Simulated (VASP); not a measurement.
**Gd: single-point calculation at one volume of an equation of state**

Gd (Fm-3m, 1 atom in the cell), computed with Kohn-Sham DFT of a periodic cell, PBE, VASP PAW PBE potentials, recommended, spin-polarised (VASP 6.6.1).

The structure derives from a Materials Project entry. Its volume is 0.97 times that of the source entry. It belongs to a series of runs on one base structure; here: grid = ENCUT=400 k=12x12x12 ISMEAR=0 SIGMA=0.4 PREC=Accurate EDIFF=1e-06 LREAL=False ADDGRID=False LASPH=True; volume scaled by 0.97.

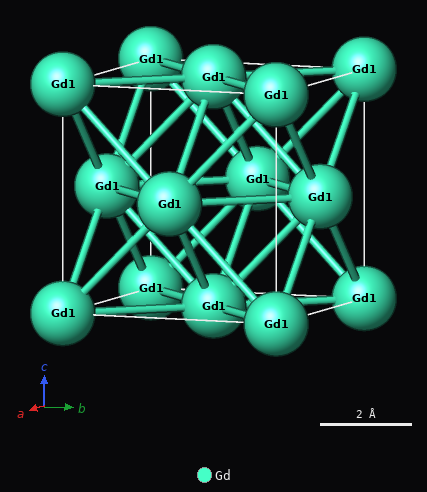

**Figure 1.** The structure as given in the input (ball-and-stick view of the cell 4 times as large as that of the calculation, set on its symmetry axes, seen slightly off an axis; atoms are numbered from 1 in the order of the input).

INCAR:
```
SYSTEM = Gd
PREC = Accurate ; ENCUT = 400
EDIFF = 1E-6 ; ISMEAR = 0
SIGMA = 0.4 ; LREAL = .False.
LASPH = .True. ; NELM = 100
ALGO = Normal ; ISIF = 2
LWAVE = .False. ; LCHARG = .False.
ISPIN = 2 ; MAGMOM = 7
LORBIT = 11 ; LMAXMIX = 6
GGA = PE ; ADDGRID = .False.
```

KPOINTS:
```
regular mesh
0
Gamma
  12 12 12
  0 0 0
```

POSCAR:
```
Gd
1.0
    0.0000000000      2.5596979149      2.5596979149
    2.5596979149      0.0000000000      2.5596979149
    2.5596979149      2.5596979149      0.0000000000
Gd
1
Direct
    0.0000000000      0.0000000000      0.0000000000
```

Run on 1 thread of Intel Xeon @ 2.50GHz (Skylake/Cascade Lake), 176 GiB of memory available, shared host.

Launch command:
```bash
cat potpaw_PBE.64/Gd/POTCAR > POTCAR
mpirun -np 1 vasp_std > vasp.out
```

OSZICAR:
```
N       E                     dE             d eps       ncg     rms          rms(c)
DAV:   1     0.825430077347E+02    0.82543E+02   -0.57827E+03  6128   0.401E+03
DAV:   2     0.155779237423E+01   -0.80985E+02   -0.73821E+02  6214   0.281E+02
DAV:   3    -0.832328320820E+01   -0.98811E+01   -0.96858E+01  7398   0.831E+01
DAV:   4    -0.951929956404E+01   -0.11960E+01   -0.11901E+01  9461   0.228E+01
DAV:   5    -0.956345757216E+01   -0.44158E-01   -0.44111E-01  8029   0.500E+00    0.396E+01
DAV:   6    -0.150020467767E+02   -0.54386E+01   -0.19808E+01  6305   0.139E+02    0.824E+01
DAV:   7    -0.117983984903E+02    0.32036E+01   -0.10838E+01  5733   0.436E+01    0.265E+01
DAV:   8    -0.117040320984E+02    0.94366E-01   -0.92060E-01  6638   0.235E+01    0.243E+01
DAV:   9    -0.173251502747E+02   -0.56211E+01   -0.17137E+01  5741   0.486E+01    0.754E+01
DAV:  10    -0.123628707120E+02    0.49623E+01   -0.40293E+00  5879   0.272E+01    0.313E+01
DAV:  11    -0.117377748776E+02    0.62510E+00   -0.81196E-01  8111   0.149E+01    0.104E+01
DAV:  12    -0.117475208265E+02   -0.97459E-02   -0.41354E-02  7355   0.161E+00    0.746E+00
DAV:  13    -0.117498163791E+02   -0.22956E-02   -0.23219E-03  8170   0.316E-01    0.746E+00
DAV:  14    -0.117533938999E+02   -0.35775E-02   -0.44927E-04  7457   0.328E-01    0.100E+01
DAV:  15    -0.117466676820E+02    0.67262E-02   -0.14304E-02  6844   0.183E+00    0.122E+01
DAV:  16    -0.117335551179E+02    0.13113E-01   -0.61836E-03  5368   0.170E+00    0.388E+00
DAV:  17    -0.117315794358E+02    0.19757E-02   -0.31865E-03  8819   0.100E+00    0.100E+00
DAV:  18    -0.117309108965E+02    0.66854E-03   -0.81472E-04  9278   0.409E-01    0.162E+00
DAV:  19    -0.117306613702E+02    0.24953E-03   -0.49824E-04  8288   0.451E-01    0.909E-01
DAV:  20    -0.117306554581E+02    0.59121E-05   -0.91664E-05  9459   0.750E-02    0.637E-01
DAV:  21    -0.117305801253E+02    0.75333E-04   -0.11170E-04  5358   0.238E-01    0.194E-01
DAV:  22    -0.117305764852E+02    0.36400E-05   -0.21712E-05  9352   0.604E-02    0.365E-02
DAV:  23    -0.117305753686E+02    0.11166E-05   -0.19639E-06  4086   0.276E-02    0.633E-02
DAV:  24    -0.117305751529E+02    0.21571E-06   -0.17139E-06  5199   0.778E-03
   1 F= -.11730575E+02 E0= -.11638892E+02  d E =-.183366E+00  mag=     7.4073
```

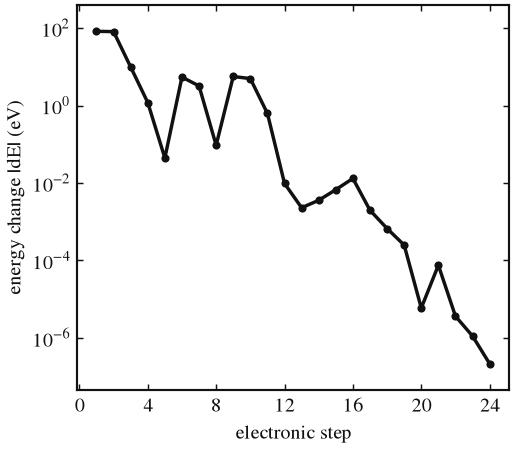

**Figure 2.** Convergence of the self-consistent field: energy change |dE| against the electronic step. It takes 24 electronic steps. The density is held fixed in the first few steps, and dE rises again when its update begins.

Parts of OUTCAR:
```
SYSTEM = Gd
   PREC = Accurate
   ENCUT = 400
   EDIFF = 1E-6
   ISMEAR = 0
   LREAL = .False.
   LASPH = .True.
   NELM = 100
   ISIF = 2
   ISPIN = 2
   LORBIT = 11
   GGA = PE

 Found     72 irreducible k-points:

 Following reciprocal coordinates:
            Coordinates               Weight
  0.000000  0.000000  0.000000      1.000000
  0.083333  0.000000  0.000000      8.000000
  0.166667  0.000000  0.000000      8.000000
  0.250000  0.000000  0.000000      8.000000
  0.333333  0.000000  0.000000      8.000000
  0.416667  0.000000  0.000000      8.000000
   k-points           NKPTS =     72   k-points in BZ     NKDIM =     72   number of bands    NBANDS=     17
   number of dos      NEDOS =    301   number of ions     NIONS =      1
   total plane-waves  NPLWV =  13824
   dimension x,y,z NGX =    24 NGY =   24 NGZ =   24
   dimension x,y,z NGXF=    48 NGYF=   48 NGZF=   48
   ions per type =               1
   NGX,Y,Z   is equivalent  to a cutoff of  11.02, 11.02, 11.02 a.u.
   NGXF,Y,Z  is equivalent  to a cutoff of  22.04, 22.04, 22.04 a.u.
 SYSTEM =  Gd
   PREC   = accura    normal or accurate (medium, high low for compatibility)
   ISTART =      0    job   : 0-new  1-cont  2-samecut
   ICHARG =      2    charge: 1-file 2-atom 10-const
   ISPIN  =      2    spin polarized calculation?
   LNONCOLLINEAR =      F non collinear calculations
   LSORBIT =      F    spin-orbit coupling
   LASPH  =      T    aspherical Exc in radial PAW
   ENCUT  =  400.0 eV  29.40 Ry    5.42 a.u.   5.90  5.90  5.90*2*pi/ulx,y,z
   NELM   =    100;   NELMIN=  2; NELMDL= -5     # of ELM steps
   EDIFF  = 0.1E-05   stopping-criterion for ELM
   LREAL  =      F    real-space projection
   EDIFFG = 0.1E-04   stopping-criterion for IOM
   NSW    =      0    number of steps for IOM
   IBRION =     -1    ionic relax: 0-MD 1-quasi-New 2-CG
   NFREE  =      0    steps in history (QN), initial steepest desc. (CG)
   ISIF   =      2    stress and relaxation
   ISYM   =      2    0-nonsym 1-usesym 2-fastsym
   POTIM  = 0.5000    time-step for ionic-motion
   TEBEG  =    0.0;   TEEND  =   0.0 temperature during run
   PSTRESS=    0.0 pullay stress
   NELECT =      18.0000    total number of electrons
   NUPDOWN=      -1.0000    fix difference up-down
   EMIN   =  10.00;   EMAX   =-10.00  energy-range for DOS
   EFERMI =   0.00;   METHOD = LEGACY
   ISMEAR =     0;   SIGMA  =   0.40  broadening in eV -4-tet -1-fermi 0-gaus
   EFERMI_NEDOS =   21; number of points for ismear=-14 and -15
   IALGO  =     38    algorithm
   IMIX   =      4    mixing-type and parameters
     AMIX     =   0.40;   BMIX     =  1.00
     AMIX_MAG =   1.60;   BMIX_MAG =  1.00
  volume/ion in A,a.u.               =      33.54       226.36
  Fermi-wavevector in a.u.,A,eV,Ry     =   1.330353  2.514003 24.080129  1.769840
  Thomas-Fermi vector in A             =   2.459446
   LORBIT       =     11    0 simple, 1 ext, 2 COOP (PROOUT), +10 PAW based schemes
   GGA     = PE    functional components
   LHFCALC =     F    Hartree Fock is set to
   AEXX    =    0.0000 exact exchange contribution
   IVDW    =     0    specifies the selected vdW correction
   LEPSILON=     F    determine dielectric tensor
   LRPA    =     F    only Hartree local field effects (RPA)
 spin polarized calculation
 Gauss-broadening in eV      SIGMA  =   0.40
  energy-cutoff  :      400.00
  volume of cell :       33.54
 maximum number of plane-waves:       620
   NGX = 11   NGY = 11   NGZ = 11

 number of electron      18.0000004 magnetization       7.4071711

 Free energy of the ion-electron system (eV)
  ---------------------------------------------------
  ext. energy  EPLUGINS =         0.00000000
  ---------------------------------------------------
  free energy    TOTEN  =       -11.73057515 eV

  energy without entropy =      -11.54720965  energy(sigma->0) =      -11.63889240

 E-fermi :   2.9349     XC(G=0):  -9.9116     alpha+bet : -9.4035

 val. band max:        2.9282236030   @ k =  -0.3333   0.3333   0.1667
 cond. band min:       2.9394521882   @ k =  -0.2500   0.5000   0.2500
 fundamental gap:      0.0112285853
 Fermi energy:         2.9348532234

 spin component 1

 k-point     1 :       0.0000    0.0000    0.0000
  band No.  band energies     occupation
      1     -42.2107      1.00000
      2     -19.2832      1.00000
      3     -19.2832      1.00000
      4     -19.2832      1.00000
      5      -2.0887      1.00000
      6      -1.7034      1.00000
      7      -1.6379      1.00000
      8      -1.6379      1.00000
      9      -1.6379      1.00000
     10      -1.5385      1.00000
     11      -1.5385      1.00000
     12      -1.5385      1.00000
     13       4.3220      0.00000
     14       4.3220      0.00000
     15       4.3220      0.00000
     16       6.5599      0.00000
     17       6.5599      0.00000

 k-point     2 :       0.0833    0.0000    0.0000
  band No.  band energies     occupation
      1     -42.2067      1.00000
      2     -19.3310      1.00000
      3     -19.2892      1.00000
      4     -19.2892      1.00000
      5      -1.9043      1.00000
      6      -1.6980      1.00000
      7      -1.6393      1.00000
      8      -1.6334      1.00000
      9      -1.6334      1.00000
     10      -1.5471      1.00000
     11      -1.5471      1.00000
     12      -1.5382      1.00000
     13       4.1393      0.00001
     14       4.4150      0.00000
     15       4.4150      0.00000
     16       6.4663      0.00000
     17       6.4663      0.00000

 k-point     3 :       0.1667    0.0000    0.0000
  band No.  band energies     occupation
      1     -42.1960      1.00000
      2     -19.4596      1.00000
      3     -19.3057      1.00000
      4     -19.3056      1.00000
      5      -1.6845      1.00000
      6      -1.6435      1.00000
      7      -1.6216      1.00000
      8      -1.6216      1.00000
      9      -1.5686      1.00000
     10      -1.5686      1.00000
     11      -1.5374      1.00000
     12      -1.3869      1.00000
     13       3.7303      0.00246
     14       4.6015      0.00000
     15       4.6015      0.00000
     16       6.3435      0.00000
     17       6.3435      0.00000

 k-point     4 :       0.2500    0.0000    0.0000
  band No.  band energies     occupation
      1     -42.1812      1.00000
      2     -19.6305      1.00000
      3     -19.3281      1.00000
      4     -19.3281      1.00000
      5      -1.6762      1.00000
      6      -1.6347      1.00000
      7      -1.6153      1.00000
      8      -1.6153      1.00000
      9      -1.5858      1.00000
     10      -1.5858      1.00000
     11      -1.5362      1.00000
     12      -0.6662      1.00000
     13       3.3605      0.06616
     14       4.6215      0.00000
     15       4.6215      0.00000
     16       6.5601      0.00000
     17       6.5601      0.00000

 k-point     5 :       0.3333    0.0000    0.0000
  band No.  band energies     occupation
      1     -42.1664      1.00000
      2     -19.7954      1.00000
      3     -19.3504      1.00000
      4     -19.3504      1.00000
      5      -1.6811      1.00000
      6      -1.6335      1.00000
      7      -1.6335      1.00000
      8      -1.6088      1.00000
      9      -1.5742      1.00000
     10      -1.5742      1.00000
     11      -1.5352      1.00000
     12       0.0175      1.00000
     13       3.2788      0.11199
     14       4.4327      0.00000
     15       4.4327      0.00000
     16       7.1862      0.00000
     17       7.1862      0.00000

 k-point     6 :       0.4167    0.0000    0.0000
  band No.  band energies     occupation
      1     -42.1556      1.00000
      2     -19.9127      1.00000
      3     -19.3666      1.00000
      4     -19.3666      1.00000
      5      -1.6870      1.00000
      6      -1.6499      1.00000
      7      -1.6499      1.00000
      8      -1.5830      1.00000
      9      -1.5599      1.00000
     10      -1.5599      1.00000
     11      -1.5344      1.00000
     12       0.4026      1.00000
     13       3.5609      0.01343
     14       4.2437      0.00000
     15       4.2438      0.00000
     16       7.8844      0.00000
     17       7.8844      0.00000

 [... further k-points ...]

 spin component 2

 k-point     1 :       0.0000    0.0000    0.0000
  band No.  band energies     occupation
      1     -39.0410      1.00000
      2     -16.9395      1.00000
      3     -16.9395      1.00000
      4     -16.9395      1.00000
      5      -1.3321      1.00000
      6       3.3998      0.05012
      7       3.5946      0.00984
      8       3.5946      0.00984
      9       3.5946      0.00984
     10       3.8701      0.00047
     11       3.8701      0.00047
     12       3.8701      0.00047
     13       5.3639      0.00000
     14       5.3639      0.00000
     15       5.3639      0.00000
     16       7.6855      0.00000
     17       7.6855      0.00000

 k-point     2 :       0.0833    0.0000    0.0000
  band No.  band energies     occupation
      1     -39.0360      1.00000
      2     -16.9990      1.00000
      3     -16.9467      1.00000
      4     -16.9467      1.00000
      5      -1.1375      1.00000
      6       3.3851      0.05572
      7       3.5860      0.01066
      8       3.6012      0.00924
      9       3.6012      0.00924
     10       3.8394      0.00069
     11       3.8394      0.00069
     12       3.8707      0.00047
     13       5.2144      0.00000
     14       5.4776      0.00000
     15       5.4776      0.00000
     16       7.5857      0.00000
     17       7.5857      0.00000

 k-point     3 :       0.1667    0.0000    0.0000
  band No.  band energies     occupation
      1     -39.0224      1.00000
      2     -17.1583      1.00000
      3     -16.9662      1.00000
      4     -16.9662      1.00000
      5      -0.5972      1.00000
      6       3.3485      0.07181
      7       3.5607      0.01345
      8       3.6206      0.00766
      9       3.6206      0.00766
     10       3.7768      0.00146
     11       3.7768      0.00146
     12       3.8722      0.00046
     13       4.8857      0.00000
     14       5.6873      0.00000
     15       5.6873      0.00000
     16       7.4656      0.00000
     17       7.4656      0.00000

 k-point     4 :       0.2500    0.0000    0.0000
  band No.  band energies     occupation
      1     -39.0037      1.00000
      2     -17.3684      1.00000
      3     -16.9930      1.00000
      4     -16.9930      1.00000
      5       0.1503      1.00000
      6       3.3280      0.08228
      7       3.5203      0.01924
      8       3.6462      0.00595
      9       3.6462      0.00595
     10       3.7266      0.00256
     11       3.7266      0.00256
     12       3.8743      0.00045
     13       4.5913      0.00000
     14       5.6787      0.00000
     15       5.6787      0.00000
     16       7.7276      0.00000
     17       7.7276      0.00000

 k-point     5 :       0.3333    0.0000    0.0000
  band No.  band energies     occupation
      1     -38.9848      1.00000
      2     -17.5693      1.00000
      3     -17.0196      1.00000
      4     -17.0196      1.00000
      5       0.8528      1.00000
      6       3.4064      0.04772
      7       3.4723      0.02870
      8       3.6458      0.00598
      9       3.6458      0.00598
     10       3.7325      0.00240
     11       3.7325      0.00240
     12       3.8763      0.00044
     13       4.4842      0.00000
     14       5.4387      0.00000
     15       5.4387      0.00000
     16       8.4116      0.00000
     17       8.4116      0.00000

 k-point     6 :       0.4167    0.0000    0.0000
  band No.  band energies     occupation
      1     -38.9710      1.00000
      2     -17.7111      1.00000
      3     -17.0387      1.00000
      4     -17.0387      1.00000
      5       1.2542      1.00000
      6       3.4323      0.03930
      7       3.5600      0.01355
      8       3.6294      0.00703
      9       3.6294      0.00703
     10       3.7728      0.00153
     11       3.7728      0.00153
     12       3.8777      0.00043
     13       4.6365      0.00000
     14       5.2048      0.00000
     15       5.2048      0.00000
     16       9.1602      0.00000
     17       9.1602      0.00000

 [... further k-points ...]

------------------------ aborting loop because EDIFF is reached ----------------------------------------

  FORCE on cell =-STRESS in cart. coord.  units (eV):
  Direction    XX          YY          ZZ          XY          YZ          ZX
  --------------------------------------------------------------------------------------
  -------------------------------------------------------------------------------------
  Total       -0.1242367     -0.1242367     -0.1242367      0.0000000      0.0000000     -0.0000000
  in kB       -5.9342303     -5.9342303     -5.9342303      0.0000000      0.0000000     -0.0000000
  external PRESSURE =      -5.9342303 kB  Pullay stress =       0.0000000 kB

 VOLUME and BASIS-vectors are now :
 -----------------------------------------------------------------------------
  energy-cutoff  :      400.00
  volume of cell :       33.54
      direct lattice vectors                 reciprocal lattice vectors
     0.000000000  2.559697915  2.559697915    -0.195335550  0.195335550  0.195335550
     2.559697915  0.000000000  2.559697915     0.195335550 -0.195335550  0.195335550
     2.559697915  2.559697915  0.000000000     0.195335550  0.195335550 -0.195335550

 POSITION                                       TOTAL-FORCE (eV/Angst)
 -----------------------------------------------------------------------------------
      0.00000      0.00000      0.00000        -0.000000      0.000000      0.000000
 -----------------------------------------------------------------------------------
    total drift:                               -0.000000      0.000000     -0.000000

  FREE ENERGIE OF THE ION-ELECTRON SYSTEM (eV)
  ---------------------------------------------------
  free  energy   TOTEN  =       -11.7305751529 eV

  energy  without entropy=      -11.5472096515  energy(sigma->0) =      -11.63889240

 total charge

# of ion       s       p       d       f       tot
--------------------------------------------------
    1        2.072   5.554   0.555   7.027  15.209

 magnetization (x)

# of ion       s       p       d       f       tot
--------------------------------------------------
    1        0.002  -0.058   0.173   6.767   6.884
```

CONTCAR:
```
Gd
   1.00000000000000
     0.0000000000000000    2.5596979149000001    2.5596979149000001
     2.5596979149000001    0.0000000000000000    2.5596979149000001
     2.5596979149000001    2.5596979149000001    0.0000000000000000
  Gd
     1
Direct
     0.0000000000000000    0.0000000000000000    0.0000000000000000

  0.00000000E+00  0.00000000E+00  0.00000000E+00
```

Key numbers:

| quantity | value |
| --- | --- |
| outcome | converged |
| space group (tolerance 0.01 Å) | Fm-3m (225) |
| electrons treated | 18 |
| free energy | −11.7306 eV |
| Fermi energy | 2.935 eV |
| gap on the k-point mesh | none (metallic) |
| net moment of the cell | 7.41 μB |
| pressure | −0.59 GPa |
| largest force (length of the vector) | under 0.001 eV/Å |
| wall time | 95 s |
| peak memory | 0.18 GiB |

Notes:

Settings chosen away from the usual ones: grid = ENCUT=400 k=12x12x12 ISMEAR=0 SIGMA=0.4 PREC=Accurate EDIFF=1e-06 LREAL=False ADDGRID=False LASPH=True; volume scaled by 0.97. The settings depart from the standard set-up of this series, which can bear on the numbers.
